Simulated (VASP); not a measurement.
# Which native defect does NbSi2 form most easily?

Aim: formation energies of the vacancies and antisites of NbSi2, in the two limits of its composition. The start is a cell from a database of measured crystal structures.

Calculated with VASP 6.6.1; LDA; plane waves and PAW (Nb_pv, Si), in the first sound run; inputs show where later runs differ.

**1. The host crystal**

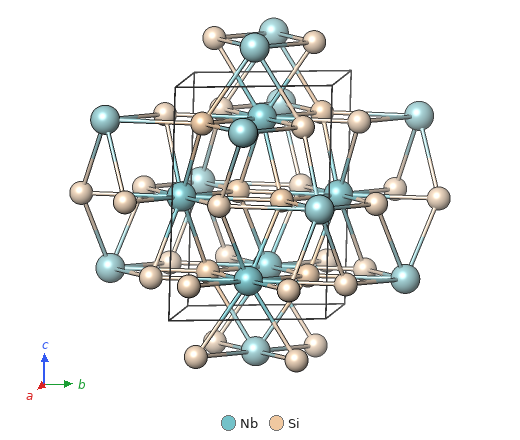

The cell as given, slightly off an axis (niobium teal, silicon light orange). Some periodic images of atoms are drawn too.

Coordinates:

```cif
data_structure
_symmetry_space_group_name_H-M 'P6_222'
_symmetry_Int_Tables_number 180
_cell_length_a 4.8190
_cell_length_b 4.8190
_cell_length_c 6.5920
_cell_angle_alpha 90.000
_cell_angle_beta 90.000
_cell_angle_gamma 120.000
_cell_volume 132.58
loop_
_atom_site_label
_atom_site_type_symbol
_atom_site_symmetry_multiplicity
_atom_site_Wyckoff_symbol
_atom_site_fract_x
_atom_site_fract_y
_atom_site_fract_z
_atom_site_occupancy
Nb1 Nb 3 d 0.00000 0.50000 0.16667 1
Si1 Si 6 j 0.31980 0.15990 0.16667 1
```

**2. Relaxing the host crystal**

First cell and atoms are relaxed at a raised cutoff, so that later runs start from this functional's own cell.

File INCAR:

```
SYSTEM = NbSi2
PREC = Normal
ENCUT = 350
EDIFF = 1E-05
NELM = 120
ISMEAR = 0
SIGMA = 0.05
LREAL = Auto
ALGO = Fast
GGA = CA
NBANDS = 37
LASPH = .TRUE.
LORBIT = 11
LWAVE = .FALSE.
LCHARG = .FALSE.
KPAR = 4
NCORE = 2
IBRION = 2
NSW = 40
ISIF = 3
EDIFFG = -0.03
POTIM = 0.4
```

File POSCAR:

```
NbSi2
1.0
    4.8190000000      0.0000000000      0.0000000000
   -2.4095000000      4.1733764208      0.0000000000
    0.0000000000      0.0000000000      6.5920000000
Nb Si
3 6
Direct
    0.0000000000      0.5000000000      0.1666666667
    0.5000000000      0.5000000000      0.8333333333
    0.5000000000      0.0000000000      0.5000000000
    0.3198000000      0.1599000000      0.1666666667
    0.1599000000      0.8401000000      0.8333333333
    0.8401000000      0.6802000000      0.5000000000
    0.6802000000      0.8401000000      0.1666666667
    0.8401000000      0.1599000000      0.8333333333
    0.1599000000      0.3198000000      0.5000000000
```

File KPOINTS:

```
Automatic mesh
0
Gamma
4 4 3
0 0 0
```

The projector-augmented-wave data sets are Nb_pv and Si (LDA family, release 64).

Run with:

```sh
> mpirun -np 8 vasp_std
```

What it wrote:

```text
[banner, memory and clock lines left out]
running    8 mpi-ranks, on    1 nodes
 distrk:  each k-point on    2 cores,    4 groups
 distr:  one band on    2 cores,    1 groups

 POSCAR found type information on POSCAR NbSi
 POSCAR found :  2 types and       9 ions
 LDA part: xc-table for (Slater(with rela. corr.)+CA(PZ))
 , standard interpolation
 POSCAR, INCAR and KPOINTS ok, starting setup
 FFT: planning ... GRIDC
 FFT: planning ... GRID_SOFT
 FFT: planning ... GRID
 WAVECAR not read
 entering main loop
       N       E                     dE             d eps       ncg     rms          rms(c)
DAV:   1     0.377171395951E+03    0.37717E+03   -0.21100E+04   592   0.110E+03
DAV:   2    -0.410806255366E+02   -0.41825E+03   -0.40852E+03   600   0.434E+02
DAV:   3    -0.758095508767E+02   -0.34729E+02   -0.33470E+02   808   0.891E+01
DAV:   4    -0.774737085111E+02   -0.16642E+01   -0.16336E+01   816   0.229E+01
DAV:   5    -0.775294230497E+02   -0.55715E-01   -0.55553E-01   840   0.387E+00    0.408E+01
RMM:   6    -0.749829857690E+02    0.25464E+01   -0.10586E+01   686   0.165E+01    0.132E+01
RMM:   7    -0.749351826157E+02    0.47803E-01   -0.26629E+00   773   0.601E+00    0.696E+00
RMM:   8    -0.748321292867E+02    0.10305E+00   -0.27062E-01   640   0.279E+00    0.369E+00
RMM:   9    -0.748373608207E+02   -0.52315E-02   -0.65576E-02   672   0.159E+00    0.435E-01
RMM:  10    -0.748365588755E+02    0.80195E-03   -0.15999E-02   698   0.703E-01    0.672E-01
RMM:  11    -0.748367707488E+02   -0.21187E-03   -0.46704E-03   708   0.306E-01    0.174E-01
RMM:  12    -0.748368509915E+02   -0.80243E-04   -0.21496E-03   669   0.187E-01    0.101E-01
RMM:  13    -0.748367795509E+02    0.71441E-04   -0.48214E-04   627   0.136E-01    0.302E-02
RMM:  14    -0.748367917968E+02   -0.12246E-04   -0.17538E-04   590   0.572E-02    0.301E-02
RMM:  15    -0.748367958820E+02   -0.40852E-05   -0.51055E-05   405   0.311E-02
   1 F= -.74836796E+02 E0= -.74831894E+02  d E =-.748368E+02
 curvature:   0.00 expect dE= 0.000E+00 dE for cont linesearch  0.000E+00
 trial: gam= 0.00000 g(F)=  0.213E-02 g(S)=  0.308E+00 ort = 0.000E+00 (trialstep = 0.100E+01)
 search vector abs. value=  0.310E+00
 bond charge predicted
       N       E                     dE             d eps       ncg     rms          rms(c)
DAV:   1    -0.758191103264E+02   -0.98232E+00   -0.24882E+01   637   0.371E+01    0.111E+01
RMM:   2    -0.749556408470E+02    0.86347E+00   -0.20536E+00   637   0.945E+00    0.250E+00
RMM:   3    -0.748819923187E+02    0.73649E-01   -0.95681E-01   691   0.455E+00    0.102E+00
RMM:   4    -0.748537363975E+02    0.28256E-01   -0.99559E-02   607   0.225E+00    0.142E+00
RMM:   5    -0.748600331509E+02   -0.62968E-02   -0.11010E-01   641   0.228E+00    0.148E+00
RMM:   6    -0.748544363541E+02    0.55968E-02   -0.13591E-02   611   0.102E+00    0.407E-01
RMM:   7    -0.748538339656E+02    0.60239E-03   -0.50252E-03   649   0.378E-01    0.443E-01
RMM:   8    -0.748533430272E+02    0.49094E-03   -0.53562E-03   677   0.375E-01    0.103E-01
RMM:   9    -0.748533584271E+02   -0.15400E-04   -0.63875E-04   744   0.159E-01    0.162E-01
RMM:  10    -0.748534003786E+02   -0.41951E-04   -0.22522E-04   662   0.633E-02    0.200E-01
RMM:  11    -0.748533966595E+02    0.37191E-05   -0.24164E-05   416   0.250E-02
   2 F= -.74853397E+02 E0= -.74849019E+02  d E =-.166008E-01
[...]
3 F= -.74921131E+02 E0= -.74916510E+02  d E =-.843348E-01
[...]
4 F= -.74921150E+02 E0= -.74916531E+02  d E =-.843544E-01
 curvature:  -0.25 expect dE=-0.219E-02 dE for cont linesearch -0.398E-07
 trial: gam= 0.02877 g(F)=  0.108E-02 g(S)=  0.761E-02 ort =-0.221E-03 (trialstep = 0.908E+00)
 search vector abs. value=  0.894E-02
 bond charge predicted
       N       E                     dE             d eps       ncg     rms          rms(c)
DAV:   1    -0.749319457635E+02   -0.10792E-01   -0.35519E-01   632   0.309E+00    0.458E-01
RMM:   2    -0.749267651301E+02    0.51806E-02   -0.10171E-02   608   0.736E-01    0.239E-01
RMM:   3    -0.749248039091E+02    0.19612E-02   -0.52947E-03   607   0.404E-01    0.886E-02
RMM:   4    -0.749249116562E+02   -0.10775E-03   -0.14072E-03   663   0.241E-01    0.262E-02
RMM:   5    -0.749249337833E+02   -0.22127E-04   -0.32314E-04   709   0.901E-02    0.186E-02
RMM:   6    -0.749249389929E+02   -0.52096E-05   -0.65083E-05   490   0.425E-02
   5 F= -.74924939E+02 E0= -.74920795E+02  d E =-.378869E-02
 trial-energy change:   -0.003789  1 .order   -0.003509   -0.007889    0.000871
 step:   0.8315(harm=  0.8180)  dis= 0.00228  next Energy=   -74.924976 (dE=-0.383E-02)
 reached required accuracy - stopping structural energy minimisation
```

Run time: 5.6 s. Hardware: 8 MPI ranks of Intel Xeon 6975P-C (Granite Rapids), shared host; peak memory 1.2 GiB; 36 s of CPU time.

The logs omit lines about the potential files and the build; timing stands in the text.

From OUTCAR (step 2):

```text
ion  position               nearest neighbor table
   1  0.000  0.500  0.167-   6 2.62   9 2.62   8 2.62   5 2.62   4 2.75   7 2.75   7 2.75   4 2.75
                             7 2.84   4 2.84   3 3.26   3 3.26   2 3.26   2 3.26
   2  0.500  0.500  0.833-   6 2.62   9 2.62   7 2.62   4 2.62   8 2.75   5 2.75   5 2.75   8 2.75
                             8 2.84   5 2.84   3 3.26   3 3.26   1 3.26   1 3.26
   3  0.500  0.000  0.500-   4 2.62   5 2.62   7 2.62   8 2.62   9 2.75   6 2.75   9 2.75   6 2.75
                             9 2.84   6 2.84   2 3.26   1 3.26   2 3.26   1 3.26
   4  0.320  0.160  0.167-   9 2.57   5 2.57   3 2.62   2 2.62   7 2.67   1 2.75   1 2.75   1 2.84
                             7 2.84   7 2.84
   5  0.160  0.840  0.833-   6 2.57   4 2.57   3 2.62   1 2.62   8 2.67   2 2.75   2 2.75   2 2.84
                             8 2.84   8 2.84
   6  0.840  0.680  0.500-   5 2.57   7 2.57   2 2.62   1 2.62   9 2.67   3 2.75   3 2.75   3 2.84
                             9 2.84   9 2.84
   7  0.680  0.840  0.167-   6 2.57   8 2.57   3 2.62   2 2.62   4 2.67   1 2.75   1 2.75   1 2.84
                             4 2.84   4 2.84
   8  0.840  0.160  0.833-   9 2.57   7 2.57   3 2.62   1 2.62   5 2.67   2 2.75   2 2.75   2 2.84
                             5 2.84   5 2.84
   9  0.160  0.320  0.500-   4 2.57   8 2.57   2 2.62   1 2.62   6 2.67   3 2.75   3 2.75   3 2.84
                             6 2.84   6 2.84

  LATTYP: Found a hexagonal cell.
 ALAT       =     4.8190000000
 C/A-ratio  =     1.3679186553

 Subroutine GETGRP returns: Found 12 space group operations
 (whereof  4 operations were pure point group operations)

The static configuration has the point symmetry D_2 .
 The point group associated with its full space group is D_6 .

 Found      8 irreducible k-points:

   k-points           NKPTS =      8   k-points in BZ     NKDIM =      8   number of bands    NBANDS=     37

   dimension x,y,z NGX =    24 NGY =   24 NGZ =   30
   dimension x,y,z NGXF=    48 NGYF=   48 NGZF=   60

   ENCUT  =  350.0 eV  25.72 Ry    5.07 a.u.   7.35  7.35 10.06*2*pi/ulx,y,z

   NELECT =      57.0000    total number of electrons

 k-points in reciprocal lattice and weights: Automatic mesh
   0.00000000  0.00000000  0.00000000       0.021
   0.25000000 -0.00000000  0.00000000       0.125
   0.50000000 -0.00000000  0.00000000       0.062
   0.25000000  0.25000000  0.00000000       0.125
   0.00000000  0.00000000  0.33333333       0.042
   0.25000000 -0.00000000  0.33333333       0.250
   0.50000000 -0.00000000  0.33333333       0.125
   0.25000000  0.25000000  0.33333333       0.250

 average (electrostatic) potential at core
       1 -31.0318       2 -31.0318       3 -31.0318       4 -81.9004       5 -81.9004
       6 -81.9004       7 -81.9004       8 -81.9004       9 -81.9004

 E-fermi :   9.1663

 k-point     1 :       0.0000    0.0000    0.0000
  band No.  band energies     occupation
    ...
     25       6.8717      2.00000
     26       6.9671      2.00000
     27       7.0879      2.00000
     28       7.0879      2.00000
     29       8.0915      2.00000
     30       9.8261      0.00000
     31      12.3749      0.00000
     32      12.4571      0.00000
     33      12.5370      0.00000
     34      12.5371      0.00000
    ...

 k-point     2 :       0.2500   -0.0000    0.0000
  band No.  band energies     occupation
    ...
     25       7.1990      2.00000
     26       7.3892      2.00000
     27       7.4863      2.00000
     28       7.7695      2.00000
     29       7.7858      2.00000
     30       9.3778      0.00000
     31      10.9468      0.00000
     32      11.1361      0.00000
     33      11.5789      0.00000
     34      11.8819      0.00000
    ...

 k-point     3 :       0.5000   -0.0000    0.0000
  band No.  band energies     occupation
    ...
     25       7.0929      2.00000
     26       7.9920      2.00000
     27       8.3035      2.00000
     28       8.9017      2.00000
     29       9.1141      1.85976
     30       9.8413      0.00000
     31      10.3374      0.00000
     32      10.7443      0.00000
     33      11.1487      0.00000
     34      11.1720      0.00000
    ...

  Total        0.1297392      0.1297392     -0.1185576      0.0000000      0.0000000      0.0000000
  in kB        1.6222443      1.6222443     -1.4824304      0.0000000      0.0000000      0.0000000
  external PRESSURE =       0.5873528 kB  Pullay stress =       0.0000000 kB

  energy-cutoff  :      350.00
  volume of cell :      128.13
      direct lattice vectors                 reciprocal lattice vectors
     4.749196263  0.000000000  0.000000000     0.210561945  0.121567995  0.000000000
    -2.374598131  4.112924611  0.000000000     0.000000000  0.243135991  0.000000000
    -0.000000000  0.000000000  6.559862330     0.000000000 -0.000000000  0.152442224

 POSITION                                       TOTAL-FORCE (eV/Angst)
 -----------------------------------------------------------------------------------
     -1.18730      2.05646      1.09331        -0.000000      0.000000      0.000000
      1.18730      2.05646      5.46655        -0.000000      0.000000      0.000000
      2.37460      0.00000      3.27993        -0.000000      0.000000     -0.000000
      1.13526      0.65544      1.09331        -0.011338     -0.006546     -0.000000
     -1.23934      3.45748      5.46655        -0.011338      0.006546      0.000000
      2.37460      2.80204      3.27993        -0.000000      0.013092      0.000000
      1.23934      3.45748      1.09331         0.011338      0.006546      0.000000
      3.61394      0.65544      5.46655         0.011338     -0.006546     -0.000000
     -0.00000      1.31088      3.27993         0.000000     -0.013092     -0.000000
 -----------------------------------------------------------------------------------
    total drift:                               -0.000000      0.000000      0.000000

  FREE ENERGIE OF THE ION-ELECTRON SYSTEM (eV)
  ---------------------------------------------------
  free  energy   TOTEN  =       -74.9249389929 eV

  energy  without entropy=      -74.9166502797  energy(sigma->0) =      -74.92079464

 reached required accuracy - stopping structural energy minimisation

 total charge
# of ion       s       p       d       tot
------------------------------------------
    1        0.344   6.411   3.336  10.090
    2        0.344   6.411   3.336  10.090
    3        0.344   6.411   3.336  10.090
    4        0.766   0.893   0.000   1.659
    5        0.766   0.893   0.000   1.659
    6        0.766   0.893   0.000   1.659
    7        0.766   0.893   0.000   1.659
    8        0.766   0.893   0.000   1.659
    9        0.766   0.893   0.000   1.659
--------------------------------------------------
tot          5.624  24.590  10.008  40.222

[... 3 further parts left out ...]
```

CONTCAR:

```
NbSi2
   1.00000000000000
     4.7491962628576685    0.0000000000000000    0.0000000000000000
    -2.3745981314288342    4.1129246111572622    0.0000000000000000
    -0.0000000000000000    0.0000000000000000    6.5598623299111791
  Nb              Si
     3     6
Direct
     0.0000000000000000    0.5000000000000000    0.1666666667000030
     0.5000000000000000    0.5000000000000000    0.8333333332999970
     0.5000000000000000    0.0000000000000000    0.5000000000000000
     0.3187232262553638    0.1593616131276818    0.1666666667000030
     0.1593616131276820    0.8406383868723182    0.8333333332999970
     0.8406383868723182    0.6812767737446362    0.5000000000000000
     0.6812767737446361    0.8406383868723182    0.1666666667000030
     0.8406383868723181    0.1593616131276818    0.8333333332999970
     0.1593616131276818    0.3187232262553636    0.5000000000000000
```

This run has no spin polarisation. Its electron count is odd, so without a moment it is a metal by construction. The k-mesh is coarse for a metal. The run keeps the 12 symmetry operations of its start, so it cannot find a distortion of lower symmetry.

Relaxation path:

```csv
step,energy less that of the first step (eV),largest force (eV/Å),pressure (GPa),volume (Å³)
1,0.0000,0.0960,-5.86,132.58
2,-0.0166,0.0345,6.02,124.48
3,-0.0843,0.0667,0.07,128.23
4,-0.0844,0.0684,0.16,128.15
5,-0.0881,0.0131,0.06,128.13
```

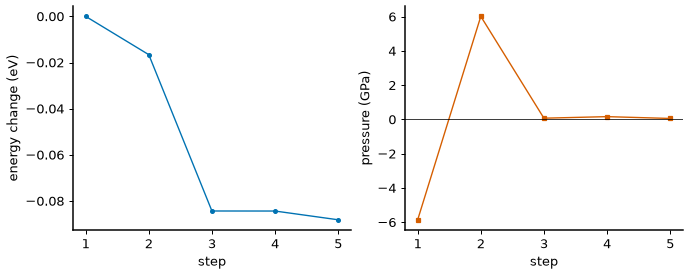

Energy and pressure along the relaxation.

```csv
"conventional cell, symmetrised",before,after,change
a (Å),4.819,4.749,-1.4 %
b (Å),4.819,4.749,-1.4 %
c (Å),6.592,6.560,-0.5 %
volume (Å³/atom),14.73,14.24,-3.3 %
```

The relaxed structure:

```xyz
9
Lattice="4.7492 0.0000 0.0000 -2.3746 4.1129 0.0000 0.0000 0.0000 6.5599" Properties=species:S:1:pos:R:3 pbc="T T T"
Nb   -1.1873    2.0565    1.0933
Nb    1.1873    2.0565    5.4666
Nb    2.3746    0.0000    3.2799
Si    1.1353    0.6554    1.0933
Si   -1.2393    3.4575    5.4666
Si    2.3746    2.8020    3.2799
Si    1.2393    3.4575    1.0933
Si    3.6139    0.6554    5.4666
Si    0.0000    1.3109    3.2799
```

This step gave:

| Property | Result |
| --- | --- |
| electronic steps | 46 |
| electrons | 57 |
| free energy (TOTEN) | -74.9249 eV |
| energy at zero smearing | -74.9208 eV |
| Fermi energy | 9.166 eV |
| metallic | yes |

The run ended after 5 ionic steps, 0.088 eV below its first step, once forces and stress met EDIFFG = -0.03.

(Continued in part 2 of 7.)

[Lines on the potential files, build, host, timing and source positions are cut from VASP's logs without a mark.]

[Logs are printed without paths, hosts, clocks, repeated set-up lines and the standing remarks that a program may print on its own settings, such as how far it seeks lower states.]

[Hosts, paths, dates, database ids (printed as entryN), source tags and the programs' standing remarks are cut or masked in the printed files.]

[Runs that stopped without an error message from VASP are left out.]

[In band tables of VASP the shares of atoms and orbitals are scaled to a sum of 1 inside the atoms' spheres.]
